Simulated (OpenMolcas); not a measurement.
Multiconfigurational calculation for Ni⁴⁺

System: Ni⁴⁺, among 4 point charges of −1 e at 1.95 Å, tetrahedron (Td), whose field is part of the energies.
Method: state-averaged SS-CASPT2, IPEA shift 0.25, imaginary shift 0.1 hartree, closed shells 3s 3p correlated, active space 6 electrons in the shell 3d, basis ANO-RCC-VDZP, DKH2 scalar Hamiltonian, spin-orbit coupling by RASSI with atomic mean-field integrals (OpenMolcas).

### Key numbers

| quantity | value |
| --- | --- |
| outcome | converged |
| energy of the lowest spin-free term | −1519.63975 hartree |
| energy of the lowest spin-orbit level | −1519.64319 hartree |
| CASPT2 correlation energy | −0.2942 hartree |
| largest spread among components of a term | 176.0 cm⁻¹ |
| lowest reference weight | 0.956 |
| hardware | 1 CPU thread, shared host |
| wall time | 13 s |

### Remarks

The components of ³T2, which symmetry makes degenerate, are split by 176 cm⁻¹ in CASPT2, and those of 6 more by over 50 cm⁻¹. This is an artefact; the levels of such states rest on averages and are uncertain by about as much. To bear in mind: point charges lack covalency, field too small at true ligand charges.

### Input file
```
&GATEWAY
Coord
1

Ni 0.0 0.0 0.0
Basis=ANO-RCC-VDZP
Group=NoSym
NoMove
AngMom=0.0 0.0 0.0
AMFI
XField
4 Angstrom 0
1.125833 1.125833 1.125833 -1.000000
1.125833 -1.125833 -1.125833 -1.000000
-1.125833 1.125833 -1.125833 -1.000000
-1.125833 -1.125833 1.125833 -1.000000
&SEWARD
&RASSCF
FileOrb=start.orb
Symmetry=1
Spin=5
nActEl=6 0 0
Inactive=9
Ras2=5
CIRoot=5 5 1
SDav=5
CIMx=300
Iter=120 100
PrWF=0.3
OrbListing=Nothing
MaxOrb=0
>>> COPY $Project.JobIph JOB001
&RASSCF
FileOrb=start.orb
Symmetry=1
Spin=3
nActEl=6 0 0
Inactive=9
Ras2=5
CIRoot=45 45 1
SDav=45
CIMx=300
Iter=120 100
PrWF=0.3
OrbListing=Nothing
MaxOrb=0
>>> COPY $Project.JobIph JOB002
&RASSCF
FileOrb=start.orb
Symmetry=1
Spin=1
nActEl=6 0 0
Inactive=9
Ras2=5
CIRoot=50 50 1
SDav=50
CIMx=300
Iter=120 100
PrWF=0.3
OrbListing=Nothing
MaxOrb=0
>>> COPY $Project.JobIph JOB003
&RASSI
NrOfJobIphs=3 5 45 50
1 2 3 4 5
1 2 3 4 5 6 7 8 9 10 11 12 13 14 15 16 17 18 19 20 21 22 23 24 25 26 27
28 29 30 31 32 33 34 35 36 37 38 39 40 41 42 43 44 45
1 2 3 4 5 6 7 8 9 10 11 12 13 14 15 16 17 18 19 20 21 22 23 24 25 26 27
28 29 30 31 32 33 34 35 36 37 38 39 40 41 42 43 44 45 46 47 48 49 50
IphNames
JOB001
JOB002
JOB003
EJob
SpinOrbit
DIPRint=1.0
SOCoupling=1000.0
Subsets=2
Property=9
'ANGMOM' 1 'ANGMOM' 2 'ANGMOM' 3 'MLTPL  1' 1 'MLTPL  1' 2 'MLTPL  1' 3
'AMFI' 1 'AMFI' 2 'AMFI' 3
SOProperty=3
'ANGMOM' 1 'ANGMOM' 2 'ANGMOM' 3
>>> COPY JOB001 $Project.JobIph
&CASPT2
Multistate=5 1 2 3 4 5
NoMult
Frozen=5
IPEA=0.25
Imaginary=0.1
MaxIter=60
WThr=0.0 0.3 0.05
PrWF=0.5
NoMix
>>> COPY JOB002 $Project.JobIph
&CASPT2
Multistate=45 1 2 3 4 5 6 7 8 9 10 11 12 13 14 15 16 17 18 19 20 21 22
23 24 25 26 27 28 29 30 31 32 33 34 35 36 37 38 39 40 41 42 43 44 45
NoMult
Frozen=5
IPEA=0.25
Imaginary=0.1
MaxIter=60
WThr=0.0 0.3 0.05
PrWF=0.5
NoMix
>>> COPY JOB003 $Project.JobIph
&CASPT2
Multistate=50 1 2 3 4 5 6 7 8 9 10 11 12 13 14 15 16 17 18 19 20 21 22
23 24 25 26 27 28 29 30 31 32 33 34 35 36 37 38 39 40 41 42 43 44 45 46
47 48 49 50
NoMult
Frozen=5
IPEA=0.25
Imaginary=0.1
MaxIter=60
WThr=0.0 0.3 0.05
PrWF=0.5
NoMix
```

The file start.orb holds starting orbitals from an earlier step. A driver script formed the levels outside the program, from RASSI's spin-orbit matrix and the CASPT2 energies (for multi-state variants, the effective Hamiltonian), averaged over the components of each term or state. The log and the time are those of the CASPT2 step.

Launched with:
```bash
OMP_NUM_THREADS=1 MOLCAS_MEM=1689 MOLCAS_PROJECT=a pymolcas a.inp > a.log  # once for each step of the input, in one work folder
```

### Log (extracts)
```
--- CASPT2 ---
Orbital specifications:
      -----------------------

      Symmetry species                           1
                                                 a
      Frozen orbitals                            5
      Inactive orbitals                          4
      Active orbitals                            5
      Secondary orbitals                        20
      Deleted orbitals                           0
      Number of basis functions                 34
Type of calculation                        SS-CASPT2
      Fock operator                              state-specific
      IPEA shift                                 0.25
      Real shift                                 0.00
      Imaginary shift                            0.10
      The input orbitals will be transformed to quasi-canonical
Reference energy:       -1519.3455277693
      E2 (Non-variational):      -0.2941701363
      Shift correction:          -0.0000511417
      E2 (Variational):          -0.2942212780
      Total energy:           -1519.6397490473
      Residual norm:              0.0000004816
      Reference weight:           0.96524
      Contributions to the CASPT2 correlation energy
      Active & Virtual Only:         -0.0842200836
      One Inactive Excited:          -0.1466966653
      Two Inactive Excited:          -0.0632533873
Reference energy:       -1519.3455277693
      E2 (Non-variational):      -0.2941699870
      Shift correction:          -0.0000511152
      E2 (Variational):          -0.2942211022
      Total energy:           -1519.6397488715
      Residual norm:              0.0000004777
      Reference weight:           0.96524
      Contributions to the CASPT2 correlation energy
      Active & Virtual Only:         -0.0842190095
      One Inactive Excited:          -0.1466974734
      Two Inactive Excited:          -0.0632535041
::    CASPT2 Root  1     Total energy:  -1519.63974905
::    CASPT2 Root  2     Total energy:  -1519.63974887
::    CASPT2 Root  3     Total energy:  -1519.63685703
::    CASPT2 Root  4     Total energy:  -1519.63685703
::    CASPT2 Root  5     Total energy:  -1519.63685559
--- CASPT2 ---
Orbital specifications:
      -----------------------

      Symmetry species                           1
                                                 a
      Frozen orbitals                            5
      Inactive orbitals                          4
      Active orbitals                            5
      Secondary orbitals                        20
      Deleted orbitals                           0
      Number of basis functions                 34
Type of calculation                        SS-CASPT2
      Fock operator                              state-specific
      IPEA shift                                 0.25
      Real shift                                 0.00
      Imaginary shift                            0.10
      The input orbitals will be transformed to quasi-canonical
Reference energy:       -1519.2131083861
      E2 (Non-variational):      -0.2974228579
      Shift correction:          -0.0000506087
      E2 (Variational):          -0.2974734665
      Total energy:           -1519.5105818526
      Residual norm:              0.0000001661
      Reference weight:           0.96497
      Contributions to the CASPT2 correlation energy
      Active & Virtual Only:         -0.0829285256
      One Inactive Excited:          -0.1575836442
      Two Inactive Excited:          -0.0569106881
Reference energy:       -1519.2131083861
      E2 (Non-variational):      -0.2974548667
      Shift correction:          -0.0000505985
      E2 (Variational):          -0.2975054651
      Total energy:           -1519.5106138512
      Residual norm:              0.0000001663
      Reference weight:           0.96496
      Contributions to the CASPT2 correlation energy
      Active & Virtual Only:         -0.0829326895
      One Inactive Excited:          -0.1575948816
      Two Inactive Excited:          -0.0569272956
::    CASPT2 Root  1     Total energy:  -1519.51058185
::    CASPT2 Root  2     Total energy:  -1519.51061385
::    CASPT2 Root  3     Total energy:  -1519.51061102
::    CASPT2 Root  4     Total energy:  -1519.51076040
::    CASPT2 Root  5     Total energy:  -1519.51056129
::    CASPT2 Root  6     Total energy:  -1519.50911623
::    CASPT2 Root  7     Total energy:  -1519.50914568
::    CASPT2 Root  8     Total energy:  -1519.50913848
::    CASPT2 Root  9     Total energy:  -1519.50850947
::    CASPT2 Root 10     Total energy:  -1519.50850122
::    CASPT2 Root 11     Total energy:  -1519.50854940
::    CASPT2 Root 12     Total energy:  -1519.51475224
::    CASPT2 Root 13     Total energy:  -1519.51489040
::    CASPT2 Root 14     Total energy:  -1519.51476159
::    CASPT2 Root 15     Total energy:  -1519.50272658
::    CASPT2 Root 16     Total energy:  -1519.50254268
::    CASPT2 Root 17     Total energy:  -1519.50231712
::    CASPT2 Root 18     Total energy:  -1519.50260871
::    CASPT2 Root 19     Total energy:  -1519.50053071
::    CASPT2 Root 20     Total energy:  -1519.50056321
::    CASPT2 Root 21     Total energy:  -1519.50048874
::    CASPT2 Root 22     Total energy:  -1519.48193299
::    CASPT2 Root 23     Total energy:  -1519.48109277
::    CASPT2 Root 24     Total energy:  -1519.48103362
::    CASPT2 Root 25     Total energy:  -1519.48107608
::    CASPT2 Root 26     Total energy:  -1519.48048535
::    CASPT2 Root 27     Total energy:  -1519.48037331
::    CASPT2 Root 28     Total energy:  -1519.47872653
::    CASPT2 Root 29     Total energy:  -1519.47871716
::    CASPT2 Root 30     Total energy:  -1519.47869475
--- CASPT2 ---
Orbital specifications:
      -----------------------

      Symmetry species                           1
                                                 a
      Frozen orbitals                            5
      Inactive orbitals                          4
      Active orbitals                            5
      Secondary orbitals                        20
      Deleted orbitals                           0
      Number of basis functions                 34
Type of calculation                        SS-CASPT2
      Fock operator                              state-specific
      IPEA shift                                 0.25
      Real shift                                 0.00
      Imaginary shift                            0.10
      The input orbitals will be transformed to quasi-canonical
Reference energy:       -1519.1474512019
      E2 (Non-variational):      -0.2976930593
      Shift correction:          -0.0000507403
      E2 (Variational):          -0.2977437996
      Total energy:           -1519.4451950014
      Residual norm:              0.0000001235
      Reference weight:           0.96498
      Contributions to the CASPT2 correlation energy
      Active & Virtual Only:         -0.0821236410
      One Inactive Excited:          -0.1618625334
      Two Inactive Excited:          -0.0537068849
Reference energy:       -1519.1474512019
      E2 (Non-variational):      -0.2976137867
      Shift correction:          -0.0000507682
      E2 (Variational):          -0.2976645549
      Total energy:           -1519.4451157568
      Residual norm:              0.0000001249
      Reference weight:           0.96499
      Contributions to the CASPT2 correlation energy
      Active & Virtual Only:         -0.0821125261
      One Inactive Excited:          -0.1617920438
      Two Inactive Excited:          -0.0537092168
::    CASPT2 Root  1     Total energy:  -1519.44519500
::    CASPT2 Root  2     Total energy:  -1519.44511576
::    CASPT2 Root  3     Total energy:  -1519.44503871
::    CASPT2 Root  4     Total energy:  -1519.44497246
::    CASPT2 Root  5     Total energy:  -1519.44499747
::    CASPT2 Root  6     Total energy:  -1519.44584149
::    CASPT2 Root  7     Total energy:  -1519.44300243
::    CASPT2 Root  8     Total energy:  -1519.44299862
::    CASPT2 Root  9     Total energy:  -1519.44307831
::    CASPT2 Root 10     Total energy:  -1519.44341511
::    CASPT2 Root 11     Total energy:  -1519.44349441
::    CASPT2 Root 12     Total energy:  -1519.44356795
::    CASPT2 Root 13     Total energy:  -1519.44376992
::    CASPT2 Root 14     Total energy:  -1519.44329206
::    CASPT2 Root 15     Total energy:  -1519.44329802
::    CASPT2 Root 16     Total energy:  -1519.44330369
::    CASPT2 Root 17     Total energy:  -1519.43971225
::    CASPT2 Root 18     Total energy:  -1519.43965319
::    CASPT2 Root 19     Total energy:  -1519.43916800
::    CASPT2 Root 20     Total energy:  -1519.43880006
::    CASPT2 Root 21     Total energy:  -1519.43883148
::    CASPT2 Root 22     Total energy:  -1519.43597741
::    CASPT2 Root 23     Total energy:  -1519.41727470
::    CASPT2 Root 24     Total energy:  -1519.41224836
::    CASPT2 Root 25     Total energy:  -1519.41225206
::    CASPT2 Root 26     Total energy:  -1519.40939544
::    CASPT2 Root 27     Total energy:  -1519.40940469
::    CASPT2 Root 28     Total energy:  -1519.40941944
::    CASPT2 Root 29     Total energy:  -1519.36422978
::    CASPT2 Root 30     Total energy:  -1519.36439231
```

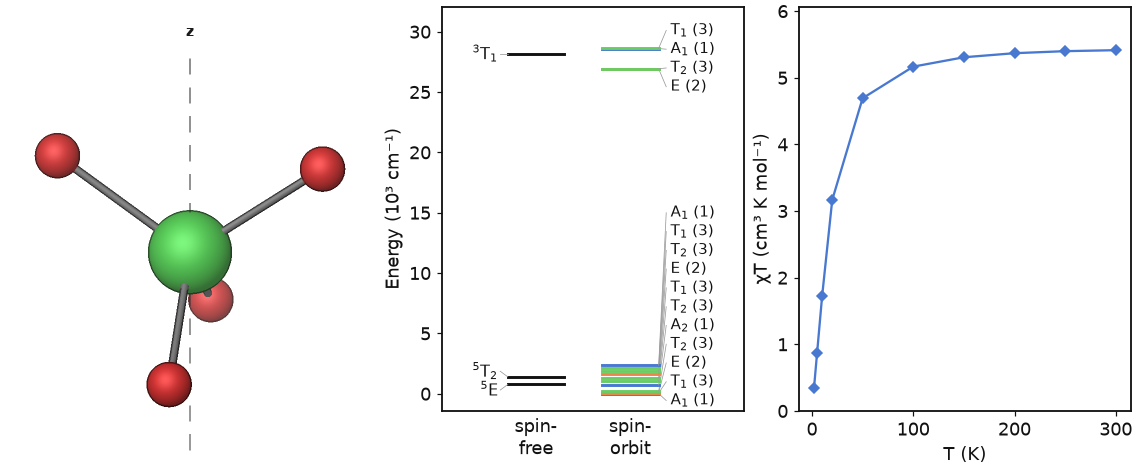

Ni⁴⁺ (3d⁶) among 4 point charges of −1 e at 1.95 Å, arranged as: tetrahedron (Td), with its levels and susceptibility. Labels give the representation in O, Td, D4 or D3 as the site allows (double group for half-integer spin) where it could be assigned and, in brackets, the degeneracy; spin-free states, where drawn, share the zero of the spin-orbit levels. Powder susceptibility by Van Vleck's formula. The ground level is A₁, non-degenerate, 100 % from states of spin multiplicity 5. The next level lies at 45 cm⁻¹ (T₁). The lowest spin-free state is ⁵E, from the free-ion D term; of the same spin there follows at 635 cm⁻¹ (⁵T₂) above it. χT is 0.345 cm³ K mol⁻¹ at 2 K and 5.41 at 300 K, an effective moment of 6.58 μB.
